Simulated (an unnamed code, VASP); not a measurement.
**CsCl: VASP beside the unnamed code**

One calculation is typed for both programs; each brings its own data sets and cutoff. How far apart do they land? The cell comes out of the VASP series on this material, whose earlier steps may have relaxed, scaled or displaced it; both programs get it as it stands.

Calculated with the unnamed code; plane waves, with VASP 6.6.1 beside it; relaxation of cell and atoms at PBEsol.

### 1. The structure

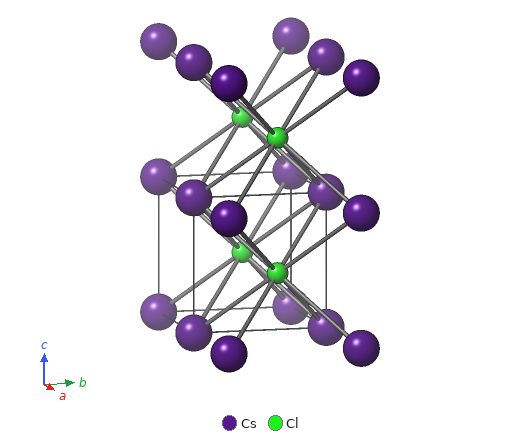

Start, viewed slightly off an axis; caesium purple, chlorine green. 2×1×2 cells are drawn. Some periodic images of atoms are drawn too.

Structure file:

```cif
data_structure
_symmetry_space_group_name_H-M 'Pm-3m'
_symmetry_Int_Tables_number 221
_cell_length_a 4.0720
_cell_length_b 4.0720
_cell_length_c 4.0720
_cell_angle_alpha 90.000
_cell_angle_beta 90.000
_cell_angle_gamma 90.000
_cell_volume 67.52
loop_
_atom_site_label
_atom_site_type_symbol
_atom_site_symmetry_multiplicity
_atom_site_Wyckoff_symbol
_atom_site_fract_x
_atom_site_fract_y
_atom_site_fract_z
_atom_site_occupancy
Cs1 Cs 1 a 0.00000 0.00000 0.00000 1
Cl1 Cl 1 b 0.50000 0.50000 0.50000 1
```

### 2. VASP: relaxation of cell and atoms, PBEsol

The relaxed volume is the usual yardstick between codes: its relative difference is about their pressure difference at one cell divided by the bulk modulus.

Lines of VASP's logs that name or quote its potential files are left out.

INCAR reads:

```
SYSTEM = CsCl
PREC = Accurate
ENCUT = 450
EDIFF = 1E-06
NELM = 100
ISMEAR = 0
SIGMA = 0.03
LREAL = .FALSE.
ALGO = Normal
GGA = PS
NBANDS = 14
LORBIT = 11
LWAVE = .FALSE.
LCHARG = .FALSE.
KPAR = 4
IBRION = 2
NSW = 50
ISIF = 3
EDIFFG = -0.006
```

POSCAR reads:

```
CsCl
1.0
    4.0720446399      0.0000000000      0.0000000000
    0.0000000000      4.0720446399      0.0000000000
    0.0000000000      0.0000000000      4.0720446399
Cs Cl
1 1
Direct
    0.0000000000      0.0000000000      0.0000000000
    0.5000000000      0.5000000000      0.5000000000
```

KPOINTS reads:

```
Automatic mesh
0
Gamma
6 6 6
0 0 0
```

PAW data sets: Cs_sv and Cl (PBE family, release 64).

Launch:

```
> mpirun -np 4 vasp_std
```

Numbers of over 12 decimals in the logs are rounded to 6 here.

The log of the run:

```text
[banner, memory and clock lines left out]
running    4 mpi-ranks, on    1 nodes
 distrk:  each k-point on    1 cores,    4 groups
 distr:  one band on    1 cores,    1 groups

 POSCAR found type information on POSCAR CsCl
 POSCAR found :  2 types and       2 ions
|                                                                             |
|               ----> ADVICE to this user running VASP <----                  |
|                                                                             |
|     You enforced a specific xc type in the INCAR file but a different       |
|     [... a line on the potential file left out ...]
|     I HOPE YOU KNOW WHAT YOU ARE DOING!                                     |
|                                                                             |

 LDA part: xc-table for (Slater+PW92), standard interpolation
 POSCAR, INCAR and KPOINTS ok, starting setup
 FFT: planning ... GRIDC
 FFT: planning ... GRID_SOFT
 FFT: planning ... GRID
 WAVECAR not read
 entering main loop
       N       E                     dE             d eps       ncg     rms          rms(c)
DAV:   1     0.875853389716E+02    0.87585E+02   -0.63664E+03   560   0.885E+02
DAV:   2    -0.722985076048E+00   -0.88308E+02   -0.81079E+02   770   0.165E+02
DAV:   3    -0.713850809811E+01   -0.64155E+01   -0.63920E+01   776   0.482E+01
DAV:   4    -0.719558570601E+01   -0.57078E-01   -0.57068E-01   626   0.563E+00
DAV:   5    -0.719622981368E+01   -0.64411E-03   -0.64410E-03   734   0.606E-01    0.214E+00
DAV:   6    -0.688644618106E+01    0.30978E+00   -0.35055E-01   668   0.368E+00    0.146E+00
DAV:   7    -0.684686969052E+01    0.39576E-01   -0.11953E-01   686   0.200E+00    0.915E-01
DAV:   8    -0.684548865870E+01    0.13810E-02   -0.14194E-02   644   0.774E-01    0.147E-01
DAV:   9    -0.684531608433E+01    0.17257E-03   -0.18017E-03   698   0.259E-01    0.852E-02
DAV:  10    -0.684540875669E+01   -0.92672E-04   -0.21547E-04   626   0.108E-01    0.135E-02
DAV:  11    -0.684541741090E+01   -0.86542E-05   -0.23852E-05   668   0.331E-02    0.102E-02
DAV:  12    -0.684541663574E+01    0.77516E-06   -0.59345E-06   668   0.153E-02
   1 F= -.68454166E+01 E0= -.68454166E+01  d E =-.684542E+01
 curvature:   0.00 expect dE= 0.000E+00 dE for cont linesearch  0.000E+00
 trial: gam= 0.00000 g(F)=  0.000E+00 g(S)=  0.315E-05 ort = 0.000E+00 (trialstep = 0.100E+01)
 search vector abs. value=  0.315E-05
 reached required accuracy - stopping structural energy minimisation
```

OUTCAR, selected parts (step 2):

```text
ion  position               nearest neighbor table
   1  0.000  0.000  0.000-
   2  0.500  0.500  0.500-

  LATTYP: Found a simple cubic cell.
 ALAT       =     4.0720446399

 Subroutine GETGRP returns: Found 48 space group operations
 (whereof 48 operations were pure point group operations)

The static configuration has the point symmetry O_h .

 Found     20 irreducible k-points:

   k-points           NKPTS =     20   k-points in BZ     NKDIM =     20   number of bands    NBANDS=     14

   dimension x,y,z NGX =    28 NGY =   28 NGZ =   28
   dimension x,y,z NGXF=    56 NGYF=   56 NGZF=   56

   ENCUT  =  450.0 eV  33.07 Ry    5.75 a.u.   7.04  7.04  7.04*2*pi/ulx,y,z

   NELECT =      16.0000    total number of electrons

 k-points in reciprocal lattice and weights: Automatic mesh
   0.00000000  0.00000000  0.00000000       0.005
   0.16666667  0.00000000  0.00000000       0.028
   0.33333333  0.00000000  0.00000000       0.028
   0.50000000  0.00000000  0.00000000       0.014
   0.16666667  0.16666667  0.00000000       0.056
   0.33333333  0.16666667  0.00000000       0.111
   0.50000000  0.16666667  0.00000000       0.056
   0.33333333  0.33333333  0.00000000       0.056
   0.50000000  0.33333333  0.00000000       0.056
[...]
0.50000000  0.50000000  0.33333333       0.028
   0.50000000  0.50000000  0.50000000       0.005

 average (electrostatic) potential at core
       1 -48.8324       2 -92.9932

 E-fermi :  -0.0153

 k-point     1 :       0.0000    0.0000    0.0000
  band No.  band energies     occupation
    ...
      4      -5.9808      2.00000
      5      -5.9808      2.00000
      6      -0.2089      2.00000
      7      -0.2089      2.00000
      8      -0.2089      2.00000
      9       5.0054      0.00000
     10       5.0082      0.00000
     11       5.0082      0.00000
     12       9.9189      0.00000
     13       9.9189      0.00000
    ...

 k-point     2 :       0.1667    0.0000    0.0000
  band No.  band energies     occupation
    ...
      4      -5.9401      2.00000
      5      -5.9401      2.00000
      6      -0.5980      2.00000
      7      -0.2768      2.00000
      8      -0.2768      2.00000
      9       5.2034      0.00000
     10       5.6070      0.00000
     11       5.7711      0.00000
     12       9.6896      0.00000
     13       9.6896      0.00000
    ...

 k-point     3 :       0.3333    0.0000    0.0000
  band No.  band energies     occupation
    ...
      4      -5.8555      2.00000
      5      -5.8555      2.00000
      6      -1.2317      2.00000
      7      -0.4188      2.00000
      8      -0.4188      2.00000
      9       5.7172      0.00000
     10       6.7956      0.00000
     11       7.5688      0.00000
     12       9.4356      0.00000
     13       9.4356      0.00000
    ...

  Total       -0.0066017     -0.0066017     -0.0066017     -0.0000000     -0.0000000     -0.0000000
  in kB       -0.1566506     -0.1566506     -0.1566506     -0.0000000     -0.0000000     -0.0000000
  external PRESSURE =      -0.1566506 kB  Pullay stress =       0.0000000 kB

  energy-cutoff  :      450.00
  volume of cell :       67.52
      direct lattice vectors                 reciprocal lattice vectors
     4.072044640  0.000000000  0.000000000     0.245576876  0.000000000  0.000000000
     0.000000000  4.072044640  0.000000000     0.000000000  0.245576876  0.000000000
     0.000000000  0.000000000  4.072044640     0.000000000  0.000000000  0.245576876

 POSITION                                       TOTAL-FORCE (eV/Angst)
 -----------------------------------------------------------------------------------
      0.00000      0.00000      0.00000         0.000000      0.000000      0.000000
      2.03602      2.03602      2.03602         0.000000      0.000000      0.000000
 -----------------------------------------------------------------------------------
    total drift:                                0.000000      0.000000      0.000000

  FREE ENERGIE OF THE ION-ELECTRON SYSTEM (eV)
  ---------------------------------------------------
  free  energy   TOTEN  =        -6.8454166357 eV

  energy  without entropy=       -6.8454166357  energy(sigma->0) =       -6.84541664

 reached required accuracy - stopping structural energy minimisation

 total charge
# of ion       s       p       d       tot
------------------------------------------
    1        1.849   4.691   0.035   6.575
    2        1.581   3.521   0.000   5.102
--------------------------------------------------
tot          3.430   8.213   0.035  11.678

[... 3 further parts left out ...]
```

### 3. The unnamed code: relaxation of cell and atoms, PBEsol

The unnamed code runs on its default PAW (the set named soft_2) files.

The same cell, functional, mesh and smearing now go to the unnamed code, which takes its cutoff from its data sets.

input.yaml reads:

```yaml
crystal:
  lattice:
    - [4.0720446399, 0.0, 0.0]
    - [0.0, 4.0720446399, 0.0]
    - [0.0, 0.0, 4.0720446399]
  atoms:
    - { symbol: Cs, position: [0.0, 0.0, 0.0] }
    - { symbol: Cl, position: [0.5, 0.5, 0.5] }
hamiltonian:
  xc: pbesol
  pseudopotentials: { kind: paw }
kpoints:
  mp_grid: { grid: [6, 6, 6] }
scf:
  occupations: { method: gaussian, width: 0.03 }
relax:
  f_tol: 0.01
  max_steps: 60
  cell: { stress_tol: 0.05 }
output:
  forces: true
  stress: true
  write_density: true
  write_potential: true
  elf: true
  volumetric_format: npy
```

Launch:

```
> dft run input.yaml --threads 4 --pin off --max-ram 9216MiB --backend cpu --events-out ev --progress --plain --runs-dir out
```

The log of the run:

```text
Engine: dft, aarch64-unknown-linux-gnu
Pseudopotentials: kind: paw
Pseudopotential: Cs, paw, valence charge 9, recommended cutoff 420 eV (normal), Cs.paw
Pseudopotential: Cl, paw, valence charge 7, recommended cutoff 420 eV (normal), Cl.paw
Functional definition: PBEsol
  exchange = pbesol_x
  correlation = pbesol_c
Crystal: 2 atoms, lattice volume = 67.521 Å³
Basis set: ecut = 420 eV, 1357 PW (Γ), exchange–correlation on 60×60×60 points (8 copies of the dense FFT grid, shifted against one another)
Bands: 12, of which v1, the nominal top of the filled ones, is band 8 counted from 1 (7 counted from 0)
Symmetry: 48 space group operations
Space group: Pm-3m (ITA 221), of the structure as read, at distance tolerance 4.1e-5 Å
k-points: 20 of 216
Non-local potential: Cs, projectors of the file, l = 0: 3, l = 1: 2, l = 2: 2, l = 3: 2
Non-local potential: Cl, projectors of the file, l = 0: 2, l = 1: 2, l = 2: 2
PAW form: soft (Blöchl's): semilocal exchange-correlation on the pseudo side does not see the compensation charge
PAW frozen core: Cs, regenerated for the run's functional, and the local potential with it (the file was generated under x = pbe(κ = 0.804, μ = 0.219515), c = pbe(β = 0.066725))
PAW frozen core: Cl, regenerated for the run's functional, and the local potential with it (the file was generated under x = pbe(κ = 0.804, μ = 0.219515), c = pbe(β = 0.066725))
PAW one-centre angular grid: Cs, 194 points (default); XC on 64 Gauss nodes
PAW one-centre angular grid: Cl, 110 points (default); XC on 64 Gauss nodes
Initial density: superposition of atomic densities (neutral atoms: chi_scale 0, normalization atom), corrected by the library's trained network
Initial wavefunctions: pseudopotential atomic-orbital guess
Functional: x = pbesol(κ = 0.804, μ = 0.123457), c = pbesol(β = 0.046)
SCF iter   1: F=—  HF=-6650.525235 eV  |F-HF|=—  |Δ(HF+E_count)|=         —  Δρ=3.44e-3  dr2=1.30e-2  ethr=1.77e-3  ⟨swp⟩=7.5  Hψ=1677  notcnv=0
preconditioner: auto → none  [insulator: Δε(μ)=5.120 eV  Ē_g=12.072 eV  σ=0.030 eV  W_gap=1.00  n_scr=6 (ndim 8)  ℏωp=16.9 eV  f_vac=0.000  D(μ)=0.00/eV (n_scr^D=0)  ε∞_Penn≈3.0]
SCF iter   2: F=—  HF=-6650.521963 eV  |F-HF|=—  |Δ(HF+E_count)|=   3.27e-3  Δρ=1.14e-3  dr2=6.61e-4  ethr=8.12e-5  ⟨swp⟩=2.4  Hψ=626  notcnv=0
SCF iter   3: F=—  HF=-6650.521925 eV  |F-HF|=—  |Δ(HF+E_count)|=   3.80e-5  Δρ=5.04e-4  dr2=1.26e-4  ethr=4.13e-6  ⟨swp⟩=2.1  Hψ=350  notcnv=0
SCF iter   4: F=—  HF=-6650.521977 eV  |F-HF|=—  |Δ(HF+E_count)|=   5.19e-5  Δρ=1.20e-4  dr2=7.11e-6  ethr=7.86e-7  ⟨swp⟩=2.1  Hψ=380  notcnv=0
SCF iter   5: F=—  HF=-6650.521980 eV  |F-HF|=—  |Δ(HF+E_count)|=   3.63e-6  Δρ=1.39e-5  dr2=8.63e-8  ethr=4.45e-8  ⟨swp⟩=2.0  Hψ=400  notcnv=0
SCF iter   6: F=-6650.521981 eV  HF=-6650.521981 eV  |F-HF|=2.46e-10  |Δ(HF+E_count)|=   1.00e-7  Δρ=1.31e-6  dr2=2.05e-9  ethr=5.39e-10  ⟨swp⟩=6.0  Hψ=1411  notcnv=0
SCF 1 converged in 6 iterations: F = -6650.521981 eV  dr2 = 2.05e-9
  greatest PAW one-centre occupation: 0.926 electrons in one spin orbital (limit 2), on the Cs atom at site 0 (counted from 0), in its partial waves of l = 0
relax step   1: F+E_penalty+E_count = -6650.52198057 eV  Δ(F+E_penalty+E_count) = +0.000e0 eV  max|allowed force component| = 4.174e-30 eV/Å  Δτ_max = 0.0000 Å  P = -0.051 GPa  Ω = 67.521 Å³  (6 SCF iters, dr2 threshold 1.00e-7 eV, accepted)
[...]
relax step   2: F+E_penalty+E_count = -6650.52200234 eV  Δ(F+E_penalty+E_count) = -2.177e-5 eV  max|allowed force component| = 5.999e-31 eV/Å  Δτ_max = 0.0000 Å  P = -0.028 GPa  Ω = 67.434 Å³  energy of the carried Pulay correction = +3.442e-7 eV  (4 SCF iters, dr2 threshold 6.55e-9 eV, accepted)
[...]
relax step   3: F+E_penalty+E_count = -6650.52200201 eV  Δ(F+E_penalty+E_count) = +3.314e-7 eV  max|allowed force component| = 3.369e-31 eV/Å  Δτ_max = 0.0000 Å  P = -0.028 GPa  Ω = 67.434 Å³  stress off target by 2.76e-2 GPa  SCF on the basis re-selected at this cell (its energy is not comparable with the rows above)  (5 SCF iters)
basis re-selected at this cell: Δ(F+E_penalty+E_count) = +3.314e-7 eV, ΔP = -0.000 GPa vs the last step (what re-selecting the basis moved, of the pressure what is left beyond the Pulay correction that the steps carried, after the strain that the cell walked since its last selection, with what the two solves' SCF thresholds leave and, on support functions, any second-order correction that the steps lacked; it is no m [...]
SCF converged after 5 iterations
Free energy (F): -6650.522002 eV
Harris-Foulkes:  -6650.522002 eV  (|F-HF|=5.46e-12)
Internal energy: -6650.522002 eV  (E = F + TS)
E sigma→0 (E₀):  -6650.522002 eV
Fermi energy:    5.868587 eV
--- Per-component energies (eV) ---
  E_band       = -50.066490
  E_kinetic    = 304.258402
  E_local      = -411.248099  (includes V_loc(G=0)·N_el)
  E_nonlocal   = 60.087948
  E_hartree    = 132.451553
  E_xc         = -279.799339
  E_vxc        = -249.032278  (∫ρ·V_xc dr)
  E_paw        = -5625.316011  (= ΣΔE_a)
  E_vpaw       = -19.035626  (= ΣTr[D̂ρ^β])
  E_aug_tail   = 0.000093  (compensation charges beyond the density's cutoff)
  E_ewald      = -831.179141
  E_core_change = 0.222592  (= ΣΔE_core)
  E_smearing   = -0.000000  (= −TS)
  E_closure    = 0.000000  (closes the sum)
  Σ components = -6650.522002   (vs F -6650.522002, Δ=0.00e0)
--- Forces (eV/Å), atoms counted from 1 ---
  atom   1  Cs    -0.00000000    -0.00000000    -0.00000000
  atom   2  Cl     0.00000000     0.00000000    -0.00000000
  max |Σ_I F_I| component: 9.04e-31 eV/Å
--- Stress (GPa, compression-positive) ---
       -0.027637      -0.000000      -0.000000
       -0.000000      -0.027637      -0.000000
       -0.000000      -0.000000      -0.027637
  P = ⅓ Tr σ = -0.0276 GPa (-0.276 kbar)
--- Band table (eV; the first three rows and the last of 20) ---
  k-point 0: bands = [... 4 lower, -2.4974, 3.2541, 3.2541, 3.2541, 8.4830, 8.4830, 8.4873, 13.3787]
  k-point 1: bands = [... 4 lower, -2.4563, 2.8665, 3.1873, 3.1873, 8.6755, 9.0805, 9.2446, 13.1264]
  k-point 2: bands = [... 4 lower, -2.3710, 2.2350, 3.0475, 3.0475, 9.1878, 10.2684, 11.0344, 12.8582]
  k-point 19: bands = [... 4 lower, -3.0900, 2.0258, 2.0258, 2.0258, 11.8458, 11.8458, 11.8458, 13.7513]
--- Relaxed structure (2 steps of the walk, 2 accepted, 1 SCFs on fresh bases) ---
  F+E_penalty+E_count = -6650.52200201 eV   max|allowed force component| = 3.369e-31 eV/Å   (the final SCF, on the basis selected at the relaxed cell)
  cell:  # Å, volume = 67.4338 Å³
    - [4.070294, 0, 0]
    - [0, 4.070294, 0]
    - [0, 0, 4.070294]
  atoms:
    - { symbol: Cs, position: [0, 0, 0] }
    - { symbol: Cl, position: [0.5, 0.5, 0.5] }
```

Wall time 1.3 s (4 threads of Arm Neoverse V1, shared host); peak memory 0.34 GiB.

### 4. Side by side

Known differences besides the PAW data sets themselves: both relaxations stop at a tolerance, which leaves soft axes loose, and VASP keeps its plane-wave basis; the cutoff is 420 eV in the unnamed code and 450 eV in VASP; the unnamed code makes its cores anew for this functional, VASP keeps those of its PBE data sets; VASP leaves aspherical gradient terms in its spheres out (LASPH is not set), the unnamed code keeps them; the unnamed code adds a Pulay correction to the stress that steers its cell, VASP none. Total energies have different zeros and are not compared.

The two programs side by side:

```
                                         quantity  unnamed  VASP  difference
                                      volume (Å³)   67.43  67.52     -0.13 %
edge a after relaxation, in the typed setting (Å)   4.070  4.072     -0.04 %
```

The walks stopped with -0.03 GPa left in the unnamed code and -0.02 GPa in VASP; each walk ends within a tolerance, so the volume difference is uncertain by about these residues over the bulk modulus, most in soft cells.

### 5. Outcome

```
difference in volume (relaxation of cell and atoms, PBEsol) : -0.13 %
```

In words: The difference in volume is -0.13 % (relaxation of cell and atoms, PBEsol), within the 1.2 % picked in this series as the mark of a large difference, as far as the stopping tolerances let one tell. How closely two codes agree says nothing of how well the functional describes the real material.

[Lines on the potential files, build, host, timing and source positions are cut from VASP's logs without a mark.]

[Logs are printed without paths, hosts, clocks, repeated set-up lines and the standing remarks that a program may print on its own settings, such as how far it seeks lower states.]

[Hosts, paths, dates, database ids (printed as entryN), source tags and the programs' standing remarks are cut or masked in the printed files.]
